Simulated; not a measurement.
# The substitutional impurity Y_Sr in SrO (Fm-3m) at charge −1, part 2 of 2

Wanted: the geometry of Y_Sr at charge −1 in SrO (Fm-3m), and the states that it brings. We take a cell of 54 host atoms with 1 Sr taken out and 1 Y put in.

Plane-wave PAW DFT, r2SCAN; relaxation and single points of a defect supercell at fixed charge in a uniform background.

So far: Starting point; Relaxation, r2SCAN.

### Step 2. Relaxation, r2SCAN (continued)

Level of this step: plane-wave PAW DFT, r2SCAN; relaxation of all atoms of a defect supercell at fixed charge in a uniform background; PAW set soft_1.

The steps of the relaxation:

```
step  energy less that of the first step (eV)  largest force component (eV/Å)
   1                                   0.0000                          0.8983
   2                                  -0.5221                          0.6347
   3                                  -0.9914                          0.2199
   4                                  -1.0249                          0.0522
   5                                  -1.0273                          0.0216
   6                                  -1.0275                          0.0158
```

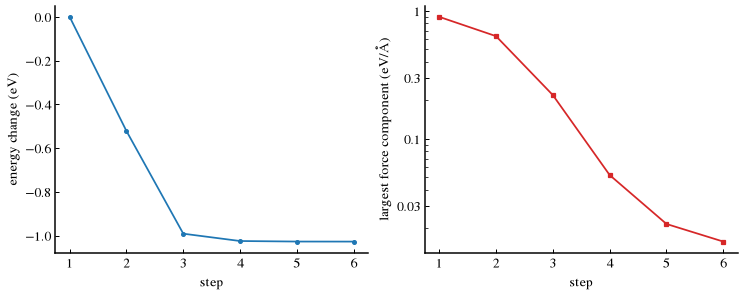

Energy and largest force along the relaxation.

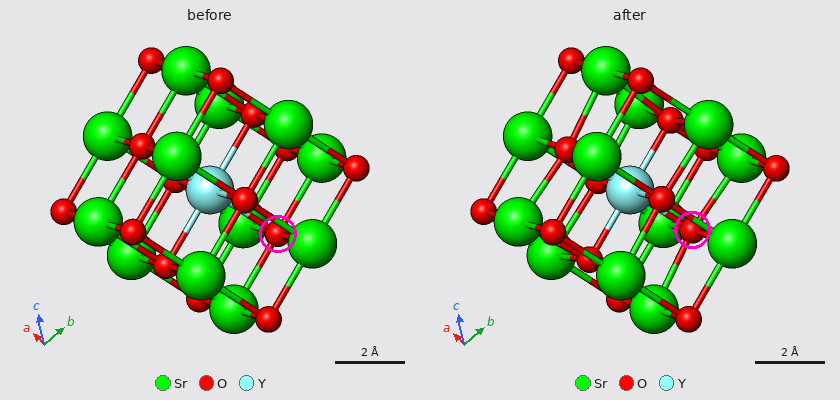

Before and after: the atoms that start within 5 Å of the centre. O34, which moves most, is ringed if it is among them.

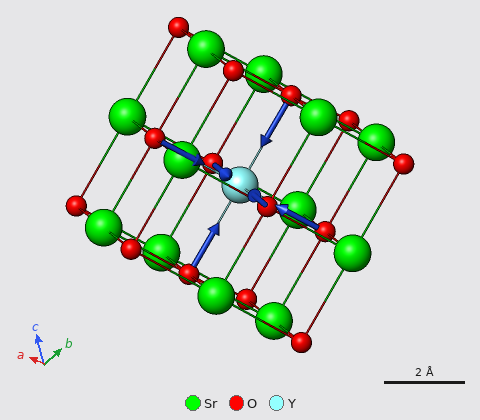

Displacements in the relaxation from the typed sites near the centre, exaggerated; the longest in the cell stands for 0.21 Å.

The atoms that moved most (Å, from the sites as typed, ahead of the random displacement):

```
atom      dx      dy      dz  length
 O34  -0.003   0.205  -0.003   0.205
 O46   0.205  -0.003  -0.003   0.205
 O36  -0.205   0.003   0.003   0.205
 O30  -0.003  -0.003   0.205   0.205
 O48   0.003  -0.205   0.003   0.205
 O52   0.003   0.003  -0.205   0.205
  O8  -0.006   0.006  -0.006   0.011
  O4  -0.006  -0.006   0.006   0.011
```

The largest force component ends at 0.0158 eV/Å, within the tolerance of 0.02 eV/Å. The energy fell by 1.03 eV, counted from the randomly displaced start.

Neighbours of Y27 at the end:

```
atom  distance (Å)
 O36         2.375
 O34         2.375
 O48         2.375
 O30         2.375
 O46         2.375
 O52         2.375
Sr15         3.643
Sr11         3.643
Sr31         3.643
Sr39         3.643
Sr43         3.643
Sr23         3.643
 Sr9         3.645
Sr33         3.645
Sr45         3.645
Sr29         3.645
```

### Step 3. Single point

The relaxed structure is kept and the sampling changed to a 2×2×2 shifted mesh. This run also reports how far each state near the gap is spread, and the spin density at the nuclei.

The sampling is now a 2×2×2 shifted mesh.

qm1_M2.point/input.yaml

```yaml
crystal:
  checkpoint: "../qm1_M2.relax.run"
  host: checkpoint
total_charge: -1
basis:
  ecutwfc: 500
  xc_grid: 2
hamiltonian:
  xc: r2scan
  pseudopotentials: { kind: paw, paw: { folder: soft_1 } }
kpoints:
  mp_grid: { grid: [2, 2, 2], shift: [0.5, 0.5, 0.5] }
magnetization:
  spin_polarized: true
  initial_magnetization: 2
  spin_locking: { lock_magnetization: hard }
scf:
  occupations: { method: fermi_dirac, width: 0.01 }
  max_iter: 100
output:
  forces: true
  eigenvalues: true
  charged_corrections:
    epsilon: 3.86
    static_epsilon: 21.43
    defect_position: [0.5, 0.5, 0.5]
  eigenstates: { localisation: true }
  populations: true
  efg: {}
checkpoint:
  read: "../qm1_M2.relax.run"
  write: "../qm1_M2.point.run"
  compress: false
  write_wavefunctions: false
  write_every: 100000
```

Command:

```sh
dft run input.yaml --threads 4 --pin off --max-ram 15073MiB --backend cpu --events-out ev --progress --plain --runs-dir out
```

Numbers of over 12 decimals in the logs are rounded to 6 here.

The log of the run:

```text
[...]
crystal.checkpoint: the structure is that of <dir>, a `relax` run, at its step 6: its result, under r2scan at a charge of -1 e; 54 atoms read, 0 with a starting moment; crystal.structure_sha256 for this input is
Sr, Y: output.efg is read without spin–orbit coupling, which moves field gradients at and beside such atoms by some per cent and up to a factor of two; PAW files take it under magnetization.noncollinear and magnetization.spin_orbit
[...]
Crystal: 54 atoms, lattice volume = 927.516 Å³
Basis set: ecut = 500 eV, 23505 PW (Γ), exchange–correlation on 160×160×160 points (8 copies of the dense FFT grid, shifted against one another)
Bands: 272, of which v1, the nominal top of the filled ones, is band 217 counted from 1 (216 counted from 0)
Symmetry: 1 space group operations
[...]
k-points: 4 of 8 (time reversal used)
[...]
Stability of the state it starts from, as read at its close in the collinear treatment: not read, because the mixer in use, unlike msr1, does not test its closes by its own steps (another_mixer); its run was given moments
Starting moments: Σ|m| = 2 μB on 54 of 54 sites; this step starts from the density that it was given
[...]
SCF iter  10: F=-111723.668601 eV  HF=-111723.668601 eV  |F-HF|=1.99e-9  |Δ(HF+E_count)|=   1.00e-8  Δρ=8.73e-7 (↑8.73e-7 ↓8.68e-7)  dr2=1.57e-8  dr2_τ=3.63e-10  dr2_m=1.56e-10  M=2.000 μB ∫|m|=2.230 μB  ethr=1.07e-11  ⟨swp⟩=4.1  Hψ=6530  notcnv=0
SCF 1 converged in 10 iterations: F = -111723.668601 eV  dr2 = 1.57e-8
[...]
this state was not tested for a lower state beside it, because the mixer in use, unlike msr1, does not test its closes by its own steps (another_mixer; see scf.mixing.algorithm and scf.lower_state_search)
SCF converged after 10 iterations
Magnetization: 2.0000 μB (218.0000 up, 216.0000 down)
Absolute magnetization: 2.2192 μB (∫|ρ↑−ρ↓|, with the PAW one-centre terms)
[...]
Per-site moments (μB) at R_I (Å): [(0.015418, 1.062629), (-0.00278616, 1.062989), (0.016270, 1.064080), [... 51 left out ...]
Free energy (F): -111723.668601 eV
[...]
Internal energy: -111723.663793 eV  (E = F + TS)
E sigma→0 (E₀):  -111723.666197 eV
Entropy (-TS):   -0.004808 eV (-0.089 meV/atom)
Fermi energy:    11.803252 (↑ 12.084035, ↓ 9.480265) eV
[...]
--- Forces (eV/Å), atoms counted from 1 ---
  atom   1  Sr    -0.00583445    -0.00727914    -0.00513858
  atom   2  O      0.00076927     0.00101764     0.00073071
  [... 12 atoms left out ...]
  atom  15  Sr     0.01691085    -0.02036780    -0.00216604
  [... 11 atoms left out ...]
  atom  27  Y     -0.00237353     0.00019602    -0.00031209
  [... 2 atoms left out ...]
  atom  30  O      0.01030249     0.01141917     0.00122201
  atom  31  Sr    -0.00278721    -0.01849423     0.01866383
  [... 2 atoms left out ...]
  atom  34  O      0.01120320     0.00105022     0.01187037
  [... 1 atom left out ...]
  atom  36  O      0.00092636    -0.01106551    -0.00998844
  [... 6 atoms left out ...]
  atom  43  Sr    -0.01701284     0.00182119     0.01691244
  [... 2 atoms left out ...]
  atom  46  O     -0.00013162     0.00987228     0.00946950
  [... 1 atom left out ...]
  atom  48  O     -0.01125108    -0.00104333    -0.01105461
  [... 3 atoms left out ...]
  atom  52  O     -0.01016967    -0.01109326    -0.00135779
  [... 2 atoms left out ...]
  max |Σ_I F_I| component: 1.36e-4 eV/Å
--- PAW observables at the nuclei: V_zz in 10²¹ V/m², potentials from the cell's mean, atoms counted from 1 ---
  [... 28 lines on atoms farther from the defect left out ...]
  atom  15  Sr V_zz =    +2.589025   η = 0.2741   by run symmetry: allowed
            electrostatic potential = -5511.273901 V   contact ρ = 414135.336836 e/Å³   contact ρ_s (e/Å³): all electrons -0.104971, valence -0.120857
  [... 22 lines on atoms farther from the defect left out ...]
  atom  27  Y  V_zz =    -0.071912   η = 0.0770   by run symmetry: allowed
[...]
atom  30  O  V_zz =    +1.160212   η = 0.0156   by run symmetry: allowed
[...]
atom  31  Sr V_zz =    +2.584533   η = 0.2720   by run symmetry: allowed
[...]
atom  34  O  V_zz =    +1.159426   η = 0.0134   by run symmetry: allowed
[...]
atom  36  O  V_zz =    +1.158548   η = 0.0165   by run symmetry: allowed
[...]
atom  43  Sr V_zz =    +2.586979   η = 0.2746   by run symmetry: allowed
[...]
atom  46  O  V_zz =    +1.161850   η = 0.0171   by run symmetry: allowed
[...]
atom  48  O  V_zz =    +1.157786   η = 0.0125   by run symmetry: allowed
[...]
atom  52  O  V_zz =    +1.159334   η = 0.0148   by run symmetry: allowed
[...]
--- Charged-cell corrections in eV (Makov–Payne, q = -1.000 e, ε = 3.860 of the electrons, 21.430 with the ions) ---
[...]
E_corr1          = +0.552417  (monopole, q²α_M/2εL)
  F Makov-Payne    = n/a  (the rows are of the electrons' constant alone; dft place-levels tells what screens the charge)
[...]
--- Band table (eV; the first three rows and the last of 8) ---
[...]
[... further k-points left out ...]
--- Löwdin populations: 54 sites ---
  site symbol       q [e]    m [muB]
     0     Sr      8.3315     0.0017
     1      O      7.3659    -0.0057
  [... 12 atoms left out ...]
    14     Sr      8.3213     0.0046
  [... 11 atoms left out ...]
    26      Y     10.1493     0.1465
  [... 2 atoms left out ...]
    29      O      7.2173    -0.0031
    30     Sr      8.3213     0.0045
  [... 2 atoms left out ...]
    33      O      7.2173    -0.0031
  [... 1 atom left out ...]
    35      O      7.2173    -0.0032
  [... 6 atoms left out ...]
    42     Sr      8.3213     0.0045
  [... 2 atoms left out ...]
    45      O      7.2173    -0.0031
  [... 1 atom left out ...]
    47      O      7.2173    -0.0031
  [... 3 atoms left out ...]
    51      O      7.2173    -0.0031
  [... 2 atoms left out ...]
  spilling = 0.021239 (of n_electrons = 434.000000)
```

Elapsed: 4.6 min, on 4 threads of Intel Xeon Platinum 8375C at 2.90GHz (Ice Lake), shared host; peak memory 6.6 GiB.

Reading the cycles: dr2 is the Hartree energy of the density residual (eV), the measure of convergence; HF is the Harris–Foulkes estimate of the energy, which meets the free energy F at convergence.

Under r2SCAN at a 2×2×2 shifted mesh the largest force component on this structure is 0.07 eV/Å.

States next to the filling edge at the first k-point, on the run's own zero (eigenstates.tsv). The participation number counts the atoms that a state is spread over, of 54; bands count from 0.

```
spin  band  energy (eV)  occupation  participation  largest share on  share
down   210        7.338        1.00           19.1               O28   0.08
down   211        7.341        1.00           18.4               O10   0.08
down   212        7.350        1.00           16.1               O28   0.12
down   213        7.351        1.00           16.0               O28   0.12
down   214        7.435        1.00           20.5               O28   0.07
down   215        7.435        1.00           20.5               O28   0.07
down   216       11.755        0.00           47.6               Y27   0.03
down   217       11.756        0.00           47.6               Y27   0.03
down   218       11.814        0.00           47.8               Y27   0.04
down   219       12.266        0.00           48.6               Sr3   0.03
down   220       12.287        0.00           48.4              Sr29   0.03
  up   213        7.351        1.00           16.0               O28   0.12
  up   214        7.436        1.00           20.6               O28   0.07
  up   215        7.436        1.00           20.5               O28   0.07
  up   216       11.654        1.00           47.2               Y27   0.04
  up   217       11.654        1.00           47.2               Y27   0.04
  up   218       11.730        1.00           47.2               Y27   0.04
  up   219       12.192        0.00           48.3              Sr45   0.03
  up   220       12.192        0.00           48.2              Sr33   0.03
  up   221       12.194        0.00           48.4              Sr47   0.03
  up   222       12.257        0.00           53.2              Sr17   0.02
  up   223       12.677        0.00           49.1               Y27   0.04
```

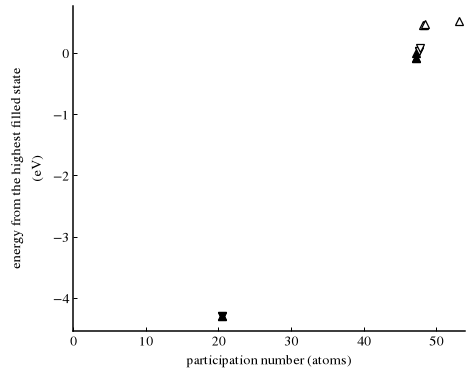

States next to the filling edge at the first k-point: energy against spread. Filled marks are occupied, open marks empty; triangles up and down are the spins.

Löwdin populations of the atoms near the centre, and their excess over far atoms of the same element, which can also hold differences between inequivalent host sites (the log counts sites from 0):

```
atom  distance from the centre (Å)  electrons  excess
 Y27                          0.00     10.149       -
 O34                          2.37      7.217  -0.156
 O46                          2.37      7.217  -0.155
 O52                          2.37      7.217  -0.155
 O36                          2.38      7.217  -0.156
 O30                          2.38      7.217  -0.155
 O48                          2.38      7.217  -0.155
Sr31                          3.64      8.321  -0.010
```

The atoms' spheres hold 0.51 of the 2 μB, none over 0.04 μB.

Isotropic hyperfine couplings from the contact spin densities (Fermi contact term with core polarisation, no dipolar part), the largest:

```
atom  isotope  distance from the centre (Å)  contact spin density (e/Å³)  A (MHz)
 Y27      89Y                          0.00                       -0.263      4.3
Sr17     87Sr                          5.16                       -0.171      2.5
Sr37     87Sr                          5.16                       -0.171      2.5
 Sr5     87Sr                          5.16                       -0.171      2.5
Sr13     87Sr                          5.16                       -0.171      2.5
Sr41     87Sr                          5.17                       -0.171      2.5
Sr49     87Sr                          5.16                       -0.171      2.5
Sr47     87Sr                          6.32                       -0.122      1.8
Sr51     87Sr                          6.32                       -0.122      1.8
 Sr3     87Sr                          6.32                       -0.122      1.8
```

From the caveats of place-levels on the r2SCAN run of this state at a 2×2×2 shifted mesh, each cut to its opening words:

- charge −1 (2 μB): how wide its charge is, is not read beside other atoms or cores, and a band state would take no correction
- charge −1 (2 μB): its alignment with the host at atomic sites is doubtful: the cell is too small to show whether the defect's potential has decayed: take a larger one
- charge −1 (2 μB): its moments are held at its close (magnetization.spin_locking), by a field of 0.277 eV a Bohr magneton, and its energy and levels are of the state that this [...]
- charge −1 (2 μB): flagged: stability check not made

### Step 4. Summary of results

```yaml
charge: −1
total_moment: 2.00 μB, locked in the input
energy_over_the_lowest_state_of_this_charge_uncorrected: 0.33 eV
energy_gained_in_the_first_finished_relaxation_of_this_state_as_set_up: 1.03 eV, from the randomly displaced start
largest_displacement_from_the_ideal_sites: 0.21 Å
neighbours_of_y27: O 2.37, O 2.37, O 2.38, O 2.38, O 2.38, O 2.38 Å
move_of_y27_off_its_site: 0.00 Å
states_at_the_filling_edge: filled in part
```

**Reading.** At charge −1 the cell relaxes by 1.03 eV from its start (a figure that depends in part on that start) in its first finished relaxation; after the last one (r2SCAN) atoms stand up to 0.21 Å from the ideal sites. place-levels (r2SCAN) holds charge −1 at 0 μB (lowest) and 2 μB (0.33 eV over the lowest), and puts (0/−1) at 3.85 eV (with band filling) above the valence top, with a gap of 3.80 eV. Another run of this charge, with another spin or start, lies 0.33 eV lower under r2SCAN at a 2×2×2 shifted mesh, so this is not the ground state. The energy fell by 1.028 eV from the randomly displaced start; against the sites as typed, O34 ends farthest off, by 0.21 Å. Under r2SCAN at a 2×2×2 shifted mesh, some levels at the filling edge are filled in part, under a smearing of 0.01 eV. Under r2SCAN the spin or a carrier reads as spread out; as far as it is, those hyperfine couplings shrink as the cell grows and aren't those of a centre alone. What this leaves open: r2SCAN makes the gap too small and tends to spread out bound carriers.

[Logs are printed without paths, hosts, clocks, repeated set-up lines and the standing remarks that a program may print on its own settings, such as how far it seeks lower states.]

[Hosts, paths, dates, database ids (printed as entryN), source tags and the programs' standing remarks are cut or masked in the printed files.]

[A defect's name tells the site on which it was built; relaxed atoms can leave that site.]

[For some hosts the program warned that the k-mesh of the response run may be too coarse for force constants and the static dielectric constant; such warnings are not shown here.]
